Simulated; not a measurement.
Geometry relaxation, with input and output: Cu4O (part 2 of 5)

Cu4O (slab, 15 atoms in the cell); DFT PBE+D3(BJ), scalar-relativistic, plane waves, PAW, no spin polarisation; cutoff 420 eV, 4×4×1 k-mesh, Gaussian smearing of 0.1 eV. The structure derives from an entry of the Crystallography Open Database. The input holds or restrains some coordinates. It belongs to a series of runs on one base structure; here: 1 O3 a cell, donor, over a bridge Cu-Cu site.

Geometry of the input (Å; fractional positions):
```
5.0394  0.0000  0.0000
-2.5197  4.3642  0.0000
0.0000  0.0000  24.3237
Cu 0.3333  0.1667  0.3289
Cu 0.3333  0.6667  0.3289
Cu 0.8333  0.1667  0.3289
Cu 0.8333  0.6667  0.3289
Cu 0.6667  0.3333  0.4141
Cu 0.6667  0.8333  0.4141
Cu 0.1667  0.3333  0.4141
Cu 0.1667  0.8333  0.4141
Cu -0.0000  0.5000  0.4992
Cu 0.0000  0.0000  0.4992
Cu 0.5000  0.5000  0.4992
Cu 0.5000  0.0000  0.4992
O  0.5000  0.7500  0.5782
O  0.5709  0.8403  0.6314
O  0.4291  0.6597  0.6690
```

The program's output, continued
```
relax step  26: F+E_penalty+E_count = -81198.94790461 eV  Δ(F+E_penalty+E_count) = -8.271e-3 eV  max|allowed force component| = 2.578e-1 eV/Å  Δτ_max = 0.1968 Å  (12 SCF iters, dr2 threshold 3.83e-6 eV, accepted)
SCF 27 converged in 12 iterations: F = -81198.959410 eV  dr2 = 5.07e-6
relax step  27: F+E_penalty+E_count = -81198.95941025 eV  Δ(F+E_penalty+E_count) = -1.151e-2 eV  max|allowed force component| = 9.864e-2 eV/Å  Δτ_max = 0.2000 Å  (12 SCF iters, dr2 threshold 9.22e-6 eV, accepted)
SCF 28 converged in 15 iterations: F = -81198.972998 eV  dr2 = 6.39e-8
relax step  28: F+E_penalty+E_count = -81198.97299820 eV  Δ(F+E_penalty+E_count) = -1.359e-2 eV  max|allowed force component| = 7.804e-2 eV/Å  Δτ_max = 0.2000 Å  (15 SCF iters, accepted)
SCF 29 converged in 17 iterations: F = -81199.003212 eV  dr2 = 2.53e-9
relax step  29: F+E_penalty+E_count = -81199.00321246 eV  Δ(F+E_penalty+E_count) = -3.021e-2 eV  max|allowed force component| = 2.611e-1 eV/Å  Δτ_max = 0.1948 Å  (17 SCF iters, accepted)
SCF 30 converged in 11 iterations: F = -81199.067801 eV  dr2 = 1.41e-5
relax step  30: F+E_penalty+E_count = -81199.06780114 eV  Δ(F+E_penalty+E_count) = -6.459e-2 eV  max|allowed force component| = 3.624e-1 eV/Å  Δτ_max = 0.1950 Å  (11 SCF iters, dr2 threshold 4.27e-5 eV, accepted)
SCF 31 converged in 11 iterations: F = -81199.184421 eV  dr2 = 6.82e-6
relax step  31: F+E_penalty+E_count = -81199.18442110 eV  Δ(F+E_penalty+E_count) = -1.166e-1 eV  max|allowed force component| = 5.005e-1 eV/Å  Δτ_max = 0.1949 Å  (11 SCF iters, dr2 threshold 1.00e-4 eV, accepted)
SCF 32 converged in 10 iterations: F = -81199.325558 eV  dr2 = 1.65e-5
relax step  32: F+E_penalty+E_count = -81199.32555809 eV  Δ(F+E_penalty+E_count) = -1.411e-1 eV  max|allowed force component| = 4.455e-1 eV/Å  Δτ_max = 0.1948 Å  (10 SCF iters, dr2 threshold 1.00e-4 eV, accepted)
SCF 33 converged in 10 iterations: F = -81199.378335 eV  dr2 = 1.88e-5
relax step  33: F+E_penalty+E_count = -81199.37833471 eV  Δ(F+E_penalty+E_count) = -5.278e-2 eV  max|allowed force component| = 6.740e-1 eV/Å  Δτ_max = 0.1949 Å  (10 SCF iters, dr2 threshold 1.00e-4 eV, accepted)
SCF 34 converged in 10 iterations: F = -81199.422205 eV  dr2 = 2.38e-5
relax step  34: F+E_penalty+E_count = -81199.42220483 eV  Δ(F+E_penalty+E_count) = -4.387e-2 eV  max|allowed force component| = 1.568e-1 eV/Å  Δτ_max = 0.1686 Å  (10 SCF iters, dr2 threshold 1.00e-4 eV, accepted)
SCF iter   1: F=—  HF=-81199.448393 eV  |F-HF|=—  |Δ(HF+E_count)|=         —  Δρ=5.94e-3  dr2=7.09e-2  ethr=3.76e-4  p=-0.229 e·Å  D=-7.75e-2 V/Å  ΔV_dip=1.89 eV  dr2_dipole=1.59e-3  V_vac-E_F(+/−)=6.85/4.96 eV  ⟨swp⟩=4.2  Hψ=3075  notcnv=0  defer=173
efield: sawtooth ramp at fractional position 0.9790 (handed on by an earlier solve), width 0.0400; the density the first Hamiltonian is built on has a dipole p = -0.229 e·Å; the dipole correction subtracts the counter field D = -7.75e-2 V/Å, which shifts the + side's vacuum level by +1.89 eV against the − side's; the planar-averaged density in the ramp window peaks in size at 1.8e-5 e/Å³
preconditioner: auto → LDOS  [metal: Δε(μ)=0.089 eV  Ē_g=9.284 eV  σ=0.100 eV  W_gap=0.43  n_scr=108 (ndim 8)  ℏωp=19.7 eV  f_vac=0.662  D(μ)=9.19/eV (n_scr^D=54)  β→1.0]
SCF iter   2: F=—  HF=-81199.432116 eV  |F-HF|=—  |Δ(HF+E_count)|=   1.63e-2  Δρ=2.24e-3  dr2=1.91e-2  ethr=2.88e-5  p=-0.233 e·Å  D=-7.89e-2 V/Å  ΔV_dip=1.92 eV  dr2_dipole=8.67e-5  V_vac-E_F(+/−)=6.87/4.95 eV  ⟨swp⟩=3.0  Hψ=2705  notcnv=0  defer=173
SCF iter   3: F=—  HF=-81199.431415 eV  |F-HF|=—  |Δ(HF+E_count)|=   7.01e-4  Δρ=2.43e-3  dr2=2.10e-2  ethr=7.76e-6  p=-0.232 e·Å  D=-7.84e-2 V/Å  ΔV_dip=1.91 eV  dr2_dipole=7.09e-5  V_vac-E_F(+/−)=6.86/4.96 eV  ⟨swp⟩=2.8  Hψ=2723  notcnv=0  defer=173
SCF iter   4: F=—  HF=-81199.428610 eV  |F-HF|=—  |Δ(HF+E_count)|=   2.80e-3  Δρ=1.03e-3  dr2=4.67e-3  ethr=7.76e-6  p=-0.232 e·Å  D=-7.85e-2 V/Å  ΔV_dip=1.91 eV  dr2_dipole=1.39e-5  V_vac-E_F(+/−)=6.87/4.96 eV  ⟨swp⟩=2.0  Hψ=1928  notcnv=0  defer=173
SCF iter   5: F=—  HF=-81199.428665 eV  |F-HF|=—  |Δ(HF+E_count)|=   5.47e-5  Δρ=9.00e-4  dr2=3.00e-3  ethr=1.90e-6  p=-0.232 e·Å  D=-7.86e-2 V/Å  ΔV_dip=1.91 eV  dr2_dipole=7.95e-7  V_vac-E_F(+/−)=6.87/4.95 eV  ⟨swp⟩=2.0  Hψ=2464  notcnv=0  defer=173
SCF iter   6: F=—  HF=-81199.428236 eV  |F-HF|=—  |Δ(HF+E_count)|=   4.28e-4  Δρ=3.62e-4  dr2=6.43e-4  ethr=1.22e-6  p=-0.232 e·Å  D=-7.86e-2 V/Å  ΔV_dip=1.91 eV  dr2_dipole=4.17e-6  V_vac-E_F(+/−)=6.87/4.96 eV  ⟨swp⟩=2.1  Hψ=2000  notcnv=0  defer=173
SCF iter   7: F=—  HF=-81199.428252 eV  |F-HF|=—  |Δ(HF+E_count)|=   1.55e-5  Δρ=2.16e-4  dr2=1.90e-4  ethr=2.62e-7  p=-0.232 e·Å  D=-7.86e-2 V/Å  ΔV_dip=1.91 eV  dr2_dipole=7.80e-7  V_vac-E_F(+/−)=6.87/4.95 eV  ⟨swp⟩=2.5  Hψ=2072  notcnv=0  defer=173
SCF iter   8: F=—  HF=-81199.428315 eV  |F-HF|=—  |Δ(HF+E_count)|=   6.29e-5  Δρ=8.49e-5  dr2=3.26e-5  ethr=7.73e-8  p=-0.232 e·Å  D=-7.86e-2 V/Å  ΔV_dip=1.91 eV  dr2_dipole=2.54e-6  V_vac-E_F(+/−)=6.87/4.96 eV  ⟨swp⟩=2.0  Hψ=2063  notcnv=0  defer=173
SCF iter   9: F=—  HF=-81199.428151 eV  |F-HF|=—  |Δ(HF+E_count)|=   1.64e-4  Δρ=2.62e-5  dr2=3.21e-6  ethr=1.32e-8  p=-0.232 e·Å  D=-7.85e-2 V/Å  ΔV_dip=1.91 eV  dr2_dipole=3.95e-7  V_vac-E_F(+/−)=6.87/4.96 eV  ⟨swp⟩=2.1  Hψ=2029  notcnv=0  defer=173
SCF iter  10: F=—  HF=-81199.428155 eV  |F-HF|=—  |Δ(HF+E_count)|=   3.81e-6  Δρ=1.32e-5  dr2=7.68e-7  ethr=1.31e-9  p=-0.232 e·Å  D=-7.85e-2 V/Å  ΔV_dip=1.91 eV  dr2_dipole=6.78e-8  V_vac-E_F(+/−)=6.87/4.96 eV  ⟨swp⟩=2.0  Hψ=2056  notcnv=0  defer=173
SCF iter  11: F=—  HF=-81199.428157 eV  |F-HF|=—  |Δ(HF+E_count)|=   1.98e-6  Δρ=7.46e-6  dr2=2.12e-7  ethr=3.12e-10  p=-0.232 e·Å  D=-7.85e-2 V/Å  ΔV_dip=1.91 eV  dr2_dipole=7.18e-9  V_vac-E_F(+/−)=6.87/4.96 eV  ⟨swp⟩=2.0  Hψ=1936  notcnv=0  defer=173
SCF iter  12: F=-81199.428158 eV  HF=-81199.428158 eV  |F-HF|=2.13e-7  |Δ(HF+E_count)|=   6.79e-7  Δρ=2.99e-6  dr2=4.58e-8  ethr=4.07e-11  p=-0.232 e·Å  D=-7.85e-2 V/Å  ΔV_dip=1.91 eV  dr2_dipole=1.51e-9  V_vac-E_F(+/−)=6.87/4.96 eV  ⟨swp⟩=12.8  Hψ=6559  notcnv=0
SCF 35 converged in 12 iterations: F = -81199.428158 eV  dr2 = 4.58e-8
  greatest PAW one-centre occupation: 1.000 electrons in one spin orbital (limit 2), on the Cu atom at site 2 (counted from 0), in its partial waves of l = 0
relax step  35: F+E_penalty+E_count = -81199.42815784 eV  Δ(F+E_penalty+E_count) = -5.953e-3 eV  max|allowed force component| = 2.652e-2 eV/Å  Δτ_max = 0.0445 Å  (12 SCF iters, accepted)
```

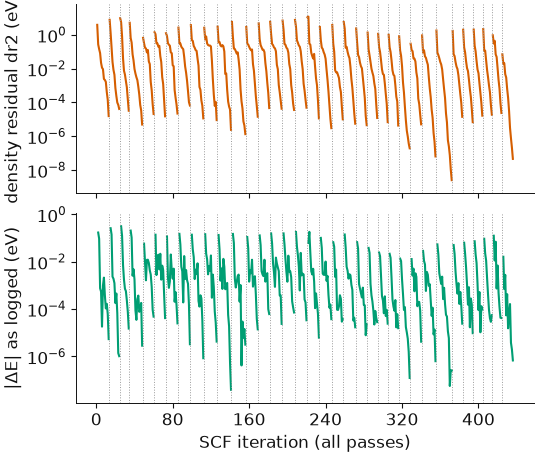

Fig. 1: Convergence of the self-consistent field: density residual dr2 and size of the energy change against the SCF iteration. The dotted lines part the SCF passes of the relaxation: geometry steps, rejected trials and re-solves on a re-selected basis. The 35 passes take 10 to 17 iterations each, 436 in all.

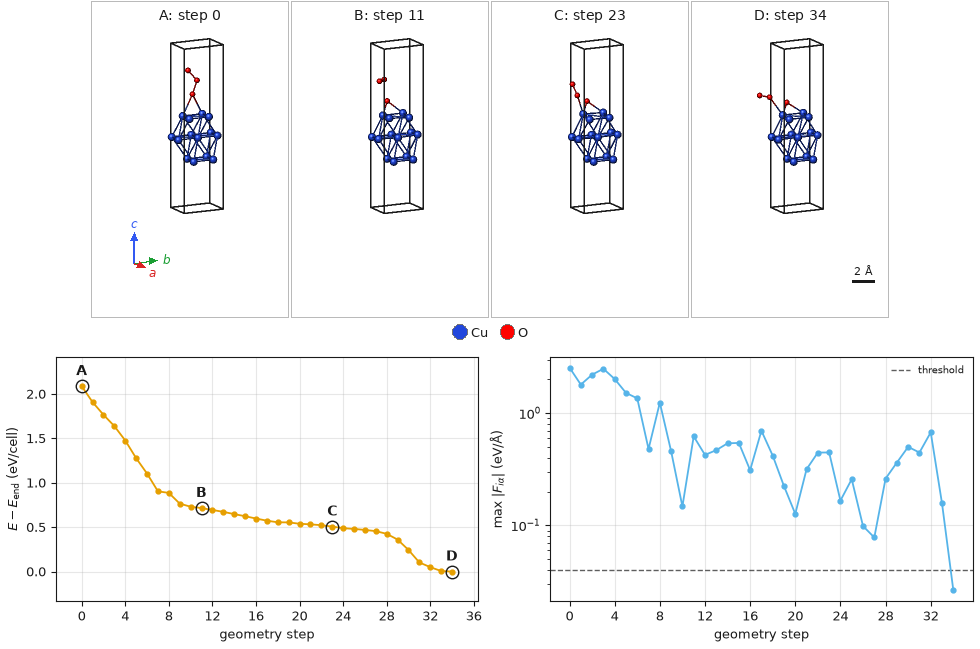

Fig. 2: Frames of the restrained relaxation (ball-and-stick view of the cell of the calculation, with the vacuum cut short (origin shifted), seen slightly off an axis) above the curves, on which the letters mark them (the first geometry is step 0 here and step 1 in the log).

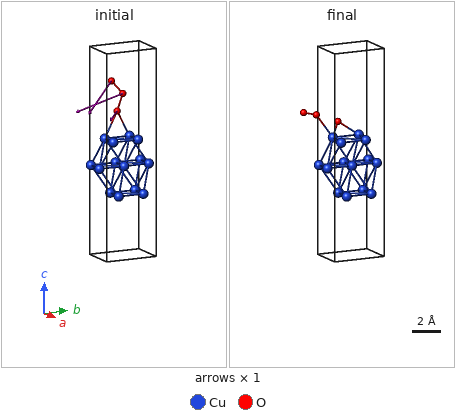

Fig. 3: Before (left) and after (right) the restrained relaxation, at one scale (ball-and-stick view of the cell of the calculation, with the vacuum cut short (origin shifted), seen slightly off an axis). The pink arrows give the displacements, at true length. O14 moves most: 3.73 Å. Largest moves by element: O 3.73 Å, Cu 0.13 Å. The cell doesn't change. Among the contacts that change: Cu12–O15 5.424 → 2.152 Å, Cu10–O14 4.936 → 1.950 Å, Cu11–O15 4.256 → 2.151 Å, O13–O14 1.360 → 2.820 Å. New near contacts form: Cu10–O14 (4.94 → 1.95 Å), Cu11–O15 (4.26 → 2.15 Å), Cu12–O15 (5.42 → 2.15 Å), Cu9–O13 (2.91 → 1.83 Å). Near contacts open: O13–O14 (1.36 → 2.82 Å). Among the angles that change: Cu11–O13–Cu12 66.5° → 91.2°. After 34 geometry steps the energy has fallen by 2.088 eV per cell of the calculation. The largest force component left free by the constraints goes from 2.5 to 0.027 eV/Å. (Atoms are counted from 1 in the order of the input.)

```
SCF converged after 12 iterations
Free energy (F): -81199.428158 eV
Harris-Foulkes:  -81199.428158 eV  (|F-HF|=2.13e-7)
Internal energy: -81199.382327 eV  (E = F + TS)
E sigma→0 (E₀):  -81199.405242 eV
Entropy (-TS):   -0.045831 eV (-3.055 meV/atom)
Fermi energy:    0.548392 eV
Dipole field:    D = -0.078480 V/Å  (p = -0.232011 e·Å, saw-weighted, corrected)
Work function:   Φ+ = 6.8648 eV   Φ− = 4.9559 eV
Levels:          The Fermi level and band energies are counted from a zero that moves with the ramp; work functions are not
--- Per-component energies (eV) ---
  E_band       = -8184.623390
  E_kinetic    = 4115.264918
  E_local      = -583351.537775  (includes V_loc(G=0)·N_el)
  E_nonlocal   = 4825.568068
  E_hartree    = 286722.224907
  E_xc         = -1289.937799
  E_vxc        = -1660.948364  (∫ρ·V_xc dr)
  E_paw        = -20424.884116  (= ΣΔE_a)
  E_vpaw       = -5523.095974  (= ΣTr[D̂ρ^β])
  E_aug_tail   = 0.010040  (compensation charges beyond the density's cutoff)
  E_efield     = 0.009104  (sawtooth field / dipole correction)
  E_vefield    = -34.364503  (∫n·V_field dr)
  E_ewald      = 228209.087362
  E_disp       = -5.187034  (pairwise vdW)
  E_smearing   = -0.045831  (= −TS)
  E_closure    = -0.000000  (closes the sum)
  Σ components = -81199.428158   (vs F -81199.428158, Δ=0.00e0)
--- Forces (eV/Å), atoms counted from 1 ---
  atom   1  Cu     0.04865017     0.02778641    -0.05519419
  atom   2  Cu     0.01292298     0.00682481     0.10349218
  atom   3  Cu    -0.01600372    -0.02109049    -0.01810638
  atom   4  Cu    -0.02608862    -0.00388121    -0.01828774
  atom   5  Cu    -0.01561563    -0.00888809    -0.01711190
  atom   6  Cu     0.00319507     0.00180695     0.00494368
  atom   7  Cu     0.00196433    -0.00158290    -0.00706352
  atom   8  Cu    -0.00039653     0.00273829    -0.00632723
  atom   9  Cu     0.01404393     0.00791159    -0.00858227
  atom  10  Cu    -0.00717876    -0.00370685    -0.00666951
  atom  11  Cu    -0.01799218    -0.01709234     0.02574170
  atom  12  Cu    -0.02321305    -0.00620334     0.02651658
  atom  13  O      0.02590292     0.01510910    -0.00570116
  atom  14  O      0.01721472     0.01027744    -0.00776668
  atom  15  O     -0.01723925    -0.00992260    -0.00986733
  max |Σ_I F_I| component: 1.66e-4 eV/Å
--- Band table (eV; the first three rows and the last of 10) ---
  k-point 0: bands = ["-112.2803", "-112.2753", "-112.2687", "-112.2460", "-112.1707", "-112.1554", "-112.1509", "-112.0107", "-111.9872", "-111.9503", "-111.9430", "-111.9416", "-69.8158", "-69.7501", "-69.7300", "-69.6844", "-69.6622", "-69.6387", "-69.6195", "-69.6135", "-69.6033", "-69.5961", "-69.5667", "-69.5597", "-69.5530", "-69.5341", "-69.5231", "-69.5196", "-69.5191", "-69.5123", "-69.5098", "-69.5002", "-69.4986", "-69.4342", "-69.4328", "-69.4271", "-69.4089", "-69.3785", "-69.3592", "-69.3567", "-69.3460", "-69.3379", "-69.3222", "-69.3205", "-69.2732", "-69.2394", "-69.2329", "-69.2316", "-23.4229", "-17.9662", "-14.1937", "-8.4662", "-7.2550", "-6.1916", "-6.1471", "-5.6337", "-5.1264", "-4.9987", "-4.4876", "-4.4766", "-4.4607", "-4.3979", "-4.3433", "-4.1053", "-4.0874", "-4.0611", "-3.8753", "-3.8267", "-3.8195", "-3.5933", "-3.5903", "-3.1736", "-3.0862", "-3.0360", "-2.9694", "-2.7906", "-2.7749", "-2.7257", "-2.6105", "-2.6029", "-2.5837", "-2.4795", "-2.4457", "-2.3528", "-2.3508", "-2.3345", "-2.3333", "-2.2814", "-2.2755", "-2.1505", "-2.1215", "-2.0066", "-1.8280", "-1.7918", "-1.7765", "-1.6494", "-1.6441", "-1.6207", "-1.5971", "-1.3957", "-1.3677", "-1.3431", "-1.3144", "-1.2942", "-1.2325", "-1.2291", "-1.2218", "-1.1567", "-1.1565", "-1.1397", "-1.1391", "-1.1162", "-1.0903", "-1.0276", "-0.9384", "-0.9376", "-0.9215", "-0.5373", "-0.4898", "-0.4039", "0.0902", "0.1870", "0.7027", "0.7328", "0.8552", "1.7636", "1.7841", "1.8408", "2.0106", "2.6635", "3.3190", "4.4553", "5.1643", "5.2586", "5.3191", "5.7834", "6.5487", "6.7160", "6.8192", "7.0091", "7.2054", "7.8124", "8.1196", "8.2485", "8.5853", "8.7334", "8.9493", "9.7161"]
  k-point 1: bands = ["-112.2800", "-112.2748", "-112.2693", "-112.2461", "-112.1705", "-112.1549", "-112.1517", "-112.0107", "-111.9870", "-111.9496", "-111.9433", "-111.9423", "-69.8076", "-69.7552", "-69.7299", "-69.6816", "-69.6556", "-69.6364", "-69.6180", "-69.6060", "-69.6010", "-69.5982", "-69.5641", "-69.5579", "-69.5539", "-69.5377", "-69.5285", "-69.5236", "-69.5203", "-69.5178", "-69.5138", "-69.5025", "-69.4954", "-69.4280", "-69.4273", "-69.4226", "-69.3995", "-69.3814", "-69.3669", "-69.3582", "-69.3478", "-69.3393", "-69.3346", "-69.3238", "-69.2730", "-69.2387", "-69.2331", "-69.2321", "-23.4181", "-17.9722", "-14.2098", "-8.0297", "-7.1322", "-6.0659", "-5.8241", "-5.5112", "-5.1384", "-4.8914", "-4.7058", "-4.5447", "-4.3415", "-4.2985", "-4.1884", "-4.0404", "-3.9758", "-3.9001", "-3.7454", "-3.7015", "-3.6471", "-3.5581", "-3.4677", "-3.1521", "-3.1142", "-3.0790", "-2.9820", "-2.8225", "-2.7537", "-2.7282", "-2.7080", "-2.6909", "-2.6128", "-2.5940", "-2.5406", "-2.4421", "-2.4283", "-2.4084", "-2.3599", "-2.3152", "-2.2805", "-2.2228", "-2.1678", "-2.0638", "-2.0167", "-1.9779", "-1.8860", "-1.8259", "-1.8030", "-1.7739", "-1.7392", "-1.7026", "-1.6623", "-1.6076", "-1.5292", "-1.4918", "-1.4521", "-1.4261", "-1.3816", "-1.3497", "-1.3195", "-1.2949", "-1.2876", "-1.2475", "-1.2141", "-1.1637", "-1.1376", "-1.1331", "-1.0852", "-0.7535", "-0.5910", "-0.4351", "0.0123", "0.3044", "0.3618", "0.5888", "0.6793", "1.0805", "1.9718", "2.2150", "3.1476", "3.6379", "4.1318", "4.9099", "5.6370", "5.8390", "6.1533", "6.4710", "6.9516", "7.1236", "7.2665", "7.3367", "7.6502", "8.0932", "8.5113", "8.7196", "9.1944", "9.4451", "9.7444", "9.9680"]
```

Timing: the PBE+D3(BJ) relaxation behind this (15 atoms in its input) took 21 min of wall time on 4 threads of Arm Neoverse V1, with a peak memory of 2.1 GiB. The command was `dft run input.yaml --threads 4 --pin off --max-ram 10240MiB --backend cpu --events-out ev --progress --plain --runs-dir out`. The host was shared, so the time is rough. The program was a development build.
